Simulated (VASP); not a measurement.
# Gap, carriers and strain in Be2C, part 6 of 6

Aim: the gap of Be2C, the masses at its band edges and their response to strain. The start is a cell from a database of measured crystal structures.

VASP 6.6.1, plane waves and PAW; the level of theory is named at each step.

So far. Step 12 (Bands of the strained cell, strain along x -0.5 %): For the least gap on mesh and path, step 6 gave 1.18 eV; this run, with strain along x -0.5 %, gives 1.10 eV. Step 16 (Orbitals for bands with HSE06): At this level the gap is 1.15 eV on the k-mesh of the self-consistent run, which can miss the band edges.

The database entry behind the starting cell differs from later determinations by our own check (0.1 to 0.3 % short, probably kX units), so it need not match the best structure at ambient conditions.

## 17. Bands with HSE06

This step: HSE06; plane waves and PAW (Be, C) (VASP 6.6.1).

A quarter of screened exact exchange corrects much of the semilocal gap error; its cost forces a coarser mesh.

INCAR

```
SYSTEM = Be2C
PREC = Accurate
ENCUT = 520
EDIFF = 1E-06
NELM = 100
ISMEAR = 0
SIGMA = 0.02
LREAL = .FALSE.
ALGO = Normal
LHFCALC = .TRUE.
AEXX = 0.25
GGA = PE
HFSCREEN = 0.2
LASPH = .TRUE.
NBANDS = 10
PRECFOCK = Fast
LORBIT = 11
LWAVE = .FALSE.
LCHARG = .FALSE.
KPAR = 4
ISIF = 2
```

POSCAR

```
Be2C
1.0
    0.0000000000      2.1650000000      2.1650000000
    2.1650000000      0.0000000000      2.1650000000
    2.1650000000      2.1650000000      0.0000000000
Be C
2 1
Direct
    0.2500000000      0.2500000000      0.2500000000
    0.7500000000      0.7500000000      0.7500000000
    0.0000000000      0.0000000000      0.0000000000
```

KPOINTS

```
Automatic mesh
0
Gamma
6 6 6
0 0 0
```

KPOINTS_OPT

```
Line mode
8
Line-mode
Reciprocal
  0.00000000   0.00000000   0.00000000 GAMMA
  0.50000000   0.00000000   0.50000000 X

  0.50000000   0.00000000   0.50000000 X
  0.50000000   0.25000000   0.75000000 W

  0.50000000   0.25000000   0.75000000 W
  0.37500000   0.37500000   0.75000000 K

  0.37500000   0.37500000   0.75000000 K
  0.00000000   0.00000000   0.00000000 GAMMA

  0.00000000   0.00000000   0.00000000 GAMMA
  0.50000000   0.50000000   0.50000000 L

  0.50000000   0.50000000   0.50000000 L
  0.62500000   0.25000000   0.62500000 U

  0.62500000   0.25000000   0.62500000 U
  0.50000000   0.25000000   0.75000000 W

  0.50000000   0.25000000   0.75000000 W
  0.50000000   0.50000000   0.50000000 L

  0.50000000   0.50000000   0.50000000 L
  0.37500000   0.37500000   0.75000000 K

  0.62500000   0.25000000   0.62500000 U
  0.50000000   0.00000000   0.50000000 X
```

PAW data sets: Be and C (LDA family, release 64).

The WAVECAR or CHGCAR of an earlier step is read.

The run is started by

```console
$ mpirun -np 4 vasp_std
```

Output:

```text
[banner, memory and clock lines left out]
running    4 mpi-ranks, on    1 nodes
 distrk:  each k-point on    1 cores,    4 groups
 distr:  one band on    1 cores,    1 groups

 POSCAR found type information on POSCAR BeC
 POSCAR found :  2 types and       3 ions
 [... a notice as in an earlier step ...]

 LDA part: xc-table for (Slater+PW92), standard interpolation
 found WAVECAR, reading the header
 POSCAR, INCAR and KPOINTS ok, starting setup
 FFT: planning ... GRIDC
 FFT: planning ... GRID_SOFT
 FFT: planning ... GRID
 reading WAVECAR
 the WAVECAR file was read successfully
 initial charge from wavefunction
 entering main loop
       N       E                     dE             d eps       ncg     rms          rms(c)
DAV:   1    -0.190197863951E+02   -0.19020E+02   -0.25493E-01   338   0.419E+00    0.488E-01
DAV:   2    -0.190208527583E+02   -0.10664E-02   -0.14667E-03   384   0.339E-01    0.329E-01
DAV:   3    -0.190204791174E+02    0.37364E-03   -0.87281E-05   400   0.756E-02    0.191E-01
DAV:   4    -0.190203574924E+02    0.12163E-03   -0.41522E-05   354   0.495E-02    0.110E-01
DAV:   5    -0.190203159643E+02    0.41528E-04   -0.12295E-05   342   0.309E-02    0.613E-02
DAV:   6    -0.190203027924E+02    0.13172E-04   -0.34717E-06   326   0.169E-02    0.344E-02
DAV:   7    -0.190202984083E+02    0.43840E-05   -0.11812E-06   216   0.999E-03    0.194E-02
DAV:   8    -0.190202969618E+02    0.14465E-05   -0.47821E-07   160   0.658E-03    0.108E-02
DAV:   9    -0.190202965345E+02    0.42725E-06   -0.14753E-07   160   0.372E-03
   1 F= -.19020297E+02 E0= -.19020297E+02  d E =-.568677E-15
 Start KPOINTS_OPT (optional k-point list driver)
k-point batch [1-16\80]
       N       E                     dE             ncg
DAV:   1     0.355695864964E+03   -0.41940E+04      320
DAV:   2     0.475840026673E+02   -0.30811E+03      440
DAV:   3     0.313278968027E+02   -0.16256E+02      430
DAV:   4     0.311925135698E+02   -0.13538E+00      452
DAV:   5     0.311915515538E+02   -0.96202E-03      428
DAV:   6     0.311915487928E+02   -0.27610E-05      440
DAV:   7     0.311915487837E+02   -0.91535E-08      416
[...]
k-point batch [65-80\80]
       N       E                     dE             ncg
DAV:   1     0.295444943453E+03   -0.52141E+04      328
DAV:   2    -0.265687298390E+02   -0.32201E+03      396
DAV:   3    -0.395715902197E+02   -0.13003E+02      476
DAV:   4    -0.396964681304E+02   -0.12488E+00      440
DAV:   5    -0.396968506947E+02   -0.38256E-03      448
DAV:   6    -0.396968520248E+02   -0.13301E-05      446
DAV:   7    -0.396968520268E+02   -0.19872E-08      440
```

It took 83 s on 4 MPI ranks of Intel Xeon 6975P-C (Granite Rapids), shared host; peak memory 0.96 GiB; 5.4 min of CPU time.

Parts of OUTCAR (step 17):

```text
   k-points           NKPTS =     16   k-points in BZ     NKDIM =    216   number of bands    NBANDS=     10

   NELECT =       8.0000    total number of electrons

  exchange ACFDT corr.  =         0.00000000  see jH, gK, PRB 81, 115126

 E-fermi :   7.3505

 k-point     1 :       0.0000    0.0000    0.0000
  band No.  band energies     occupation
      1      -9.4508      2.00000
      2       7.2478      2.00000
      3       7.2478      2.00000
      4       7.2478      2.00000
      5      12.3834      0.00000
      6      12.3834      0.00000
      7      12.3834      0.00000
      8      15.2494      0.00000
      9      21.8931      0.00000
    ...

  Total       -0.5200246     -0.5200246     -0.5200246      0.0000000      0.0000000     -0.0000000
  in kB      -41.0516634    -41.0516634    -41.0516634      0.0000000      0.0000000     -0.0000000
  external PRESSURE =     -41.0516634 kB  Pullay stress =       0.0000000 kB

 POSITION                                       TOTAL-FORCE (eV/Angst)
 -----------------------------------------------------------------------------------
      1.08250      1.08250      1.08250         0.000000      0.000000      0.000000
      3.24750      3.24750      3.24750        -0.000000     -0.000000     -0.000000
      0.00000      0.00000      0.00000        -0.000000     -0.000000     -0.000000
 -----------------------------------------------------------------------------------
    total drift:                               -0.000000     -0.000000     -0.000000

  FREE ENERGIE OF THE ION-ELECTRON SYSTEM (eV)
  ---------------------------------------------------
  free  energy   TOTEN  =       -19.0202965345 eV

  energy  without entropy=      -19.0202965345  energy(sigma->0) =      -19.02029653

[... 7 parts as in an earlier step ...]

[... 9 further parts left out ...]
```

Numbers from this step:

```yaml
electronic_cycles: 9
free_energy_toten: -19.02 eV
fermi_energy: 7.351 eV
pressure: -4.105 GPa
least_gap_on_mesh_and_path: 1.913 eV
least_direct_gap_on_mesh_and_path: 5.136 eV
```

Electronic bands along the path, in eV, zero at the valence-band top; v1 is the highest filled band, c1 the lowest empty one:

```csv
point,v3,v2,v1,c1,c2,c3,c4
Γ,0.00,0.00,0.00,5.14,5.14,5.14,8.00
X,-7.55,-5.18,-5.18,1.91,6.73,15.05,15.05
W,-6.79,-6.54,-6.54,6.77,9.47,10.82,10.82
K,-7.50,-6.99,-4.37,4.18,9.50,13.14,13.17
Γ,0.00,0.00,0.00,5.14,5.14,5.14,8.00
L,-9.63,-2.01,-2.01,6.03,6.03,8.21,11.22
U,-7.50,-6.99,-4.37,4.18,9.50,13.14,13.17
W,-6.79,-6.54,-6.54,6.77,9.47,10.82,10.82
L,-9.63,-2.01,-2.01,6.03,6.03,8.21,11.22
K,-7.50,-6.99,-4.37,4.18,9.50,13.14,13.17
jump to U,-7.50,-6.99,-4.37,4.18,9.50,13.14,13.17
X,-7.55,-5.18,-5.18,1.91,6.73,15.05,15.05
```

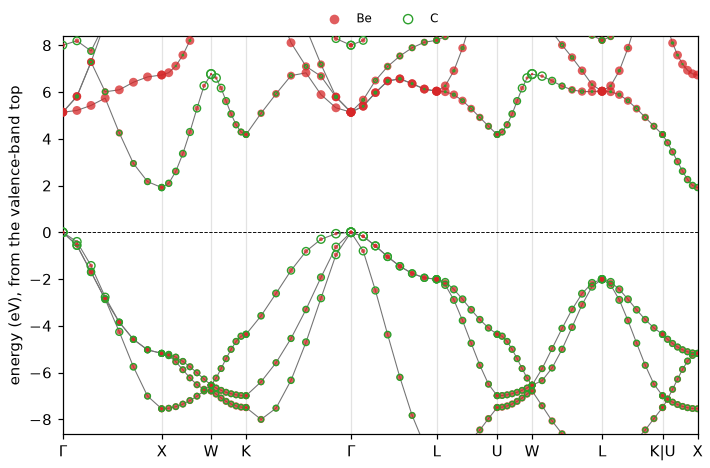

Electronic bands along the path; dots are coloured as in the legend, and their area grows with the weight.

The path shows an indirect gap of 1.91 eV (valence top at Γ, conduction bottom at X). The least direct gap is 5.14 eV.

## 18. Summary of results

| Item | Value |
| --- | --- |
| gap, LDA | 1.18 eV |
| gap, HSE06 without spin-orbit coupling | 1.91 eV |
| electron masses, over edge bands and x, y, z | 0.24 to 0.71 electron masses |
| hole masses, over edge bands and x, y, z | 0.26 to 0.43 electron masses |
| mean electronic dielectric constant | 6.95 |

In words: In this Fm-3m structure, which need not be the stable phase, the LDA gap is 1.18 eV and indirect; the smallest direct gap is 4.02 eV. HSE06, on a coarser mesh, gives 1.91 eV, 0.74 eV more. The two step lengths give masses within 1 % of each other, so the edges are near parabolic along x, y and z; other directions were not tested. The valence top is degenerate by symmetry; spin-orbit coupling, left out here, would split off part of it and change the hole masses, little for light elements. The strain series leaves spin-orbit coupling out, which changes how the degenerate top splits under uniaxial strain, so those slopes would differ with it. Stretching all axes by 0.5 % moves the gap by -8 meV. Where a small direct gap sets a mass, a semilocal functional that makes the gap too small makes the mass too light; phonons, excitons and temperature are left out.

[Lines on the potential files, build, host, timing and source positions are cut from VASP's logs without a mark.]

[Logs are printed without paths, hosts, clocks, repeated set-up lines and the standing remarks that a program may print on its own settings, such as how far it seeks lower states.]

[Hosts, paths, dates, database ids (printed as entryN), source tags and the programs' standing remarks are cut or masked in the printed files.]

[In band tables of VASP the shares of atoms and orbitals are scaled to a sum of 1 inside the atoms' spheres.]
